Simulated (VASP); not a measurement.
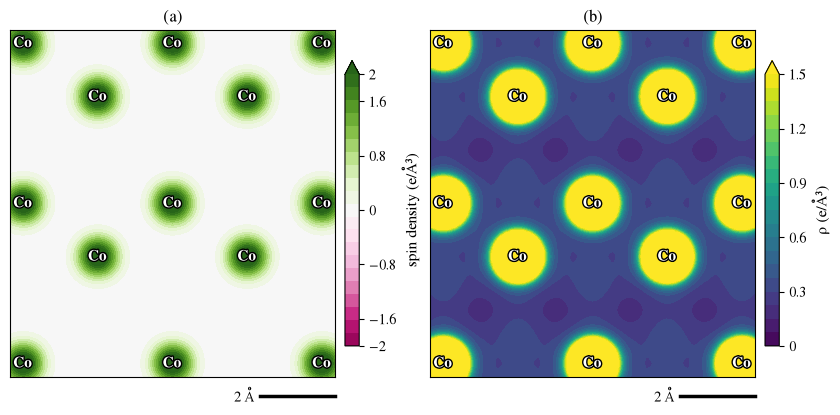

*Co. (a) magnetisation density (up minus down); (b) valence pseudo-density on the (110) plane of the conventional cell.*

Space group P6₃/mmc; a structure from a database of computed crystals, not necessarily the ambient phase; spin-polarised.

All numbers below come from Kohn-Sham DFT of a periodic cell, PBEsol, VASP PAW PBE potentials, recommended in VASP.

```xyz
2
Lattice="2.4532 0.0000 0.0000 -1.2266 2.1245 0.0000 0.0000 0.0000 3.9659" Properties=species:S:1:pos:R:3 pbc="T T T"
Co    1.2266    0.7082    0.9914
Co    0.0000    1.4164    2.9745
```

Read the bonding off the picture.

The plane passes through Co nuclei. Co–Co (2.44 Å): ρ is about 0.36 e/Å³ halfway. Between the atoms the lowest density in this plane is 0.21 e/Å³. The spin density sits on Co: +1.5 μB (×2) in one cell of 2 atoms: parallel moments (a ferromagnetic arrangement) in this solution. The cell of the calculation (2 atoms) carries 3.0 μB of net spin moment.

Cost: the PBEsol single point behind this (2 atoms in its input) needed 27 s on one MPI rank of Intel Xeon 6975P-C (Granite Rapids). The command was `mpirun -np 1 vasp_std > vasp.out`. The host was shared with other jobs, which can slow a run.
